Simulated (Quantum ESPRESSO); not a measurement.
# Magnetic state of MnGe from several starts, part 2 of 2

Wanted: the moments of MnGe and the energy of each order that was tried.

Quantum ESPRESSO 7.5; PBE; plane waves with GBRV 1.5 PBE potentials, no spin-orbit coupling.

So far, absolute magnetization (μB): step 2 (run 1 (ferro ++++)) 9.41; step 3 (run 2, typed as antiferro ++−−) 7.91.

### 4. Start 3: ferri +++−

The input, pw.in:

```
&CONTROL
  calculation = 'scf'
  prefix = 'pwscf'
  outdir = './tmp'
  pseudo_dir = './pseudo'
  disk_io = 'nowf'
/
&SYSTEM
  ibrav = 0
  celldm(1) = 8
  nat = 8
  ntyp = 3
  ecutwfc = 40
  ecutrho = 280
  nbnd = 76
  occupations = 'smearing'
  smearing = 'fd'
  degauss = 0.00367493
  nspin = 2
  starting_magnetization(1) = 0.2333
  starting_magnetization(2) = -0.2333
  starting_magnetization(3) = 0
/
&ELECTRONS
  conv_thr = 1.6d-08
  electron_maxstep = 150
  mixing_beta = 0.3
/
ATOMIC_SPECIES
Mn1    54.9380 mn_pbe_v1.5.uspp.F.UPF
Mn2    54.9380 mn_pbe_v1.5.uspp.F.UPF
Ge     72.6300 ge_pbe_v1.4.uspp.F.UPF
CELL_PARAMETERS alat
   1.1161202151773    0.0000000000000    0.0000000000000
   0.0000000000000    1.1161202151773    0.0000000000000
   0.0000000000000    0.0000000000000    1.1161202151773
ATOMIC_POSITIONS crystal
Mn1     0.6371118200    0.1371118200    0.3628881800
Mn1     0.1371118200    0.3628881800    0.6371118200
Mn1     0.3628881800    0.6371118200    0.1371118200
Mn2     0.8628881800    0.8628881800    0.8628881800
Ge      0.3423633700    0.8423633700    0.6576366300
Ge      0.8423633700    0.6576366300    0.3423633700
Ge      0.6576366300    0.3423633700    0.8423633700
Ge      0.1576366300    0.1576366300    0.1576366300
K_POINTS automatic
8 8 8 0 0 0
```

Started as:

```
> OMP_NUM_THREADS=1 mpirun -n 4 pw.x -nk 4 -in pw.in > pw.out
```

The log of the run:

```text
     [... lines left out ...]
Program PWSCF v.7.5 starts
     [... lines left out ...]
     number of atoms/cell      =            8
     [... lines left out ...]
     number of electrons       =       116.00
     number of Kohn-Sham states=           76
     kinetic-energy cutoff     =      40.0000  Ry
     charge density cutoff     =     280.0000  Ry
     scf convergence threshold =      1.6E-08
     [... lines left out ...]
      3 Sym. Ops. (no inversion) found
     [... lines left out ...]
     number of k points=    90  Fermi-Dirac smearing, width (Ry)=  0.0037
     [... lines left out ...]
     iteration #121     ecut=    40.00 Ry     beta= 0.30
     [... lines left out ...]
[key lines of the parts left out:]
total energy              =   -1699.46163440 Ry
total magnetization       =     8.35 Bohr mag/cell
```

Elapsed: 41 min, on 4 MPI ranks of Arm Neoverse V2, shared host; peak memory 1.2 GiB.

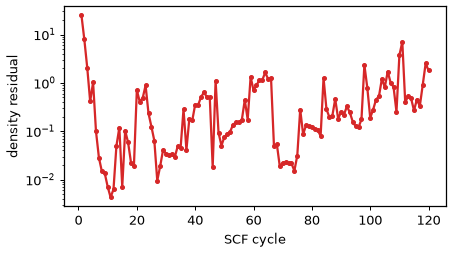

Residual by cycle in this run.

The run was cut off at its time limit.

After 120 cycles the residual stands at 1.8.

### 5. Run 4, typed as no spin polarisation

The input, pw.in:

```
&CONTROL
  calculation = 'scf'
  prefix = 'pwscf'
  outdir = './tmp'
  pseudo_dir = './pseudo'
  disk_io = 'nowf'
/
&SYSTEM
  ibrav = 0
  celldm(1) = 8
  nat = 8
  ntyp = 2
  ecutwfc = 40
  ecutrho = 280
  nbnd = 72
  occupations = 'smearing'
  smearing = 'fd'
  degauss = 0.00367493
/
&ELECTRONS
  conv_thr = 1.6d-08
  electron_maxstep = 150
  mixing_beta = 0.3
/
ATOMIC_SPECIES
Mn     54.9380 mn_pbe_v1.5.uspp.F.UPF
Ge     72.6300 ge_pbe_v1.4.uspp.F.UPF
CELL_PARAMETERS alat
   1.1161202151773    0.0000000000000    0.0000000000000
   0.0000000000000    1.1161202151773    0.0000000000000
   0.0000000000000    0.0000000000000    1.1161202151773
ATOMIC_POSITIONS crystal
Mn      0.6371118200    0.1371118200    0.3628881800
Mn      0.1371118200    0.3628881800    0.6371118200
Mn      0.3628881800    0.6371118200    0.1371118200
Mn      0.8628881800    0.8628881800    0.8628881800
Ge      0.3423633700    0.8423633700    0.6576366300
Ge      0.8423633700    0.6576366300    0.3423633700
Ge      0.6576366300    0.3423633700    0.8423633700
Ge      0.1576366300    0.1576366300    0.1576366300
K_POINTS automatic
8 8 8 0 0 0
```

The log of the run:

```text
     [... lines left out ...]
Program PWSCF v.7.5 starts
     [... lines left out ...]
     number of atoms/cell      =            8
     [... lines left out ...]
     number of electrons       =       116.00
     number of Kohn-Sham states=           72
     kinetic-energy cutoff     =      40.0000  Ry
     charge density cutoff     =     280.0000  Ry
     scf convergence threshold =      1.6E-08
     [... lines left out ...]
     12 Sym. Ops. (no inversion) found ( 9 have fractional translation)
     [... lines left out ...]
     number of k points=    45  Fermi-Dirac smearing, width (Ry)=  0.0037
     [... lines left out ...]
     iteration # 11     ecut=    40.00 Ry     beta= 0.30
     [... lines left out ...]
     the Fermi energy is    16.2291 ev
!    total energy              =   -1699.44875368 Ry
     estimated scf accuracy    <          3.6E-09 Ry
     smearing contrib. (-TS)   =      -0.00733601 Ry
     [... lines left out ...]
     convergence has been achieved in  11 iterations
```

Run time: 50 s. Hardware: 4 MPI ranks; peak memory 0.63 GiB.

Numbers from this step:

```yaml
smearing_term_ts: 0.09981 eV
final_state: non-magnetic (no spin polarisation)
```

### 6. A faulty input

As a test, an input with a fault in it is run.

Changes to pw.in since step 5:

```diff
@@ -9,8 +9,8 @@
   ibrav = 0
-  celldm(1) = 8
   nat = 8
   ntyp = 2
+  encut = 500
   ecutwfc = 40
   ecutrho = 280
-  nbnd = 72
+  nbnd = 79
   occupations = 'smearing'
@@ -18,2 +18,5 @@
   degauss = 0.00367493
+  nspin = 2
+  starting_magnetization(1) = 0.2333
+  starting_magnetization(2) = 0
 /
@@ -21,3 +24,3 @@
   conv_thr = 1.6d-08
-  electron_maxstep = 150
+  electron_maxstep = 100
   mixing_beta = 0.3
@@ -27,6 +30,6 @@
 Ge     72.6300 ge_pbe_v1.4.uspp.F.UPF
-CELL_PARAMETERS alat
-   1.1161202151773    0.0000000000000    0.0000000000000
-   0.0000000000000    1.1161202151773    0.0000000000000
-   0.0000000000000    0.0000000000000    1.1161202151773
+CELL_PARAMETERS angstrom
+   4.7250030600    0.0000000000    0.0000000000
+   0.0000000000    4.7250030600    0.0000000000
+   0.0000000000    0.0000000000    4.7250030600
 ATOMIC_POSITIONS crystal
```

The log of the run:

```text
     [... lines left out ...]
Program PWSCF v.7.5 starts
     Error in routine  read_namelists (1):
      bad line in namelist &system: "  encut = 500" (error could be in the previous line)
 %%%%%%%%%%%%%%%%%%%%%%%%%%%%%%%%%%%%%%%%%%%%%%%%%%%%%%%%%%%%%%%%%%%%%%%%%%%%%%
     stopping ...
```

It took 0.47 s on 4 MPI ranks; peak memory 0.05 GiB.

The input was rejected at the start.

The program's message: “read_namelists (1): bad line in namelist &system: " encut = 500" (error could be in the previous line)”

The fault put into the input: a keyword of another program.

### 7. The states side by side

An order is kept where moments of 0.15 μB or more survive with the typed signs; meshes match where a doubled cell samples the same k points as the first cell.

Orders:

| start | final state | typed order kept | energy over the lowest (meV a seeded atom) | largest site moment (μB) | net moment (μB a cell of the first run) | mesh matched | CPU time (s) |
| --- | --- | --- | --- | --- | --- | --- | --- |
| ferro ++++ | ferromagnetic | yes | 0 | 2.076 | 7.914 | yes | 443.3 |
| antiferro ++-- | antiferromagnetic | yes | 99.77 | 1.766 | 0.001145 | yes | 1942 |
| no spin polarisation | non-magnetic | - | 180.9 | 0 | 0 | yes | 200.5 |

### 8. Summary of results

- lowest state found: ferromagnetic (from ferro ++++)
- largest site moment: 2.08 μB
- next state with moments: antiferromagnetic, 99.8 meV a seeded atom higher
- state without moments: 181 meV a seeded atom higher

What this shows: This is the lowest of 3 collinear or spinless starts, no proof of the ground state. 1 further start did not converge.

[Logs and program files are shortened in this print: banners, set-up blocks, solver, clock and traceback lines can be left out without a mark of their own.]

[Logs are printed without paths, hosts, clocks, repeated set-up lines and the standing remarks that a program may print on its own settings, such as how far it seeks lower states.]

[Hosts, paths, dates, database ids (printed as entryN), source tags and the programs' standing remarks are cut or masked in the printed files.]

[Where a cell is said to come from a database of computed structures, the database is the Materials Project.]
